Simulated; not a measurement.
# Atomic calculation for C⁴⁺

The carbon ion C⁴⁺ in the configuration 1s2. Computed at this level: Dirac Kohn-Sham, PBEsol, spin-unpolarised, spherical densities, point nucleus (the in-house radial solver).

### Input
```
Z 6
configuration [He]
relativity Dirac
functional pbe_sol,pbe_sol
spin unpolarised
j_filling average
nucleus point
c 137.035999084
```

Energies in input and log are in hartree, lengths in bohr.

Hardware: 1 CPU thread, shared host.

### Output
```
1s1/2   1   2.0000         -13.08939276
Etot -32.220765839369456
Ekin 32.19258377316876
Encl -68.07711539908487
Eh 7.0200401582520175
Exc -3.356274371705351
err 5.029722620555445e-11
it 13
```

### Orbitals

```
orbital  occupation  energy (eV)  ⟨r⟩ (bohr)  outer maximum (bohr)
     1s           2     −356.181      0.2685                 0.174
```

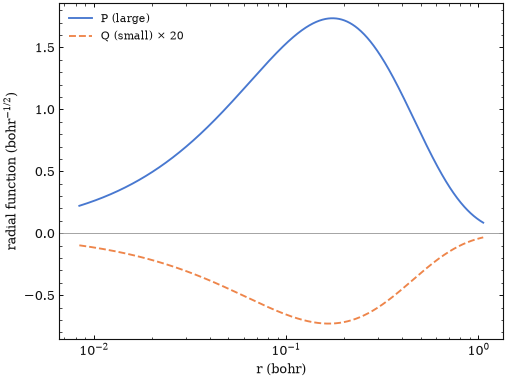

The large and small radial components of the 1s1/2 spinor. The spinor has κ = −1: the large component has l = 0 and 0 radial nodes, the small one has l = 1. The small component carries 0.043 % of the norm; ⟨r⟩ = 0.268 bohr and the eigenvalue is −356.2 eV.

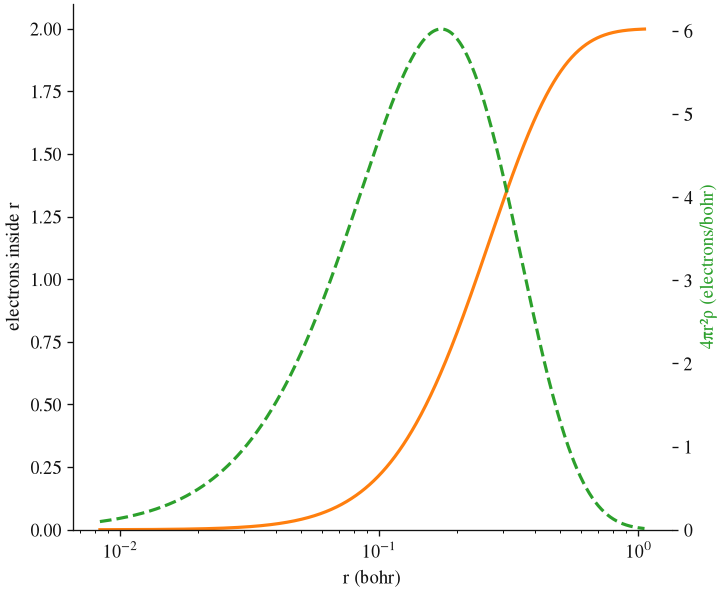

The number of electrons inside radius r (solid) and the radial density 4πr²ρ (dashed). The count levels off at 2 electrons. Half of them lie within 0.237 bohr, 90 % within 0.481 bohr and 99 % within 0.770 bohr. The radial density has a single maximum, so no shell boundary shows.

### Summary

| quantity | value |
| --- | --- |
| outcome | converged |
| total energy | −32.220766 hartree |
| kinetic energy | 32.192584 hartree |
| electron–nucleus energy | −68.077115 hartree |
| Hartree energy | 7.020040 hartree |
| exchange–correlation energy | −3.356274 hartree |
| radius at density 0.001 e/bohr³ | 1.06 bohr |
| SCF iterations | 13 |

The run behind this needed 0.02 s (wall time) on one thread (processor not recorded).
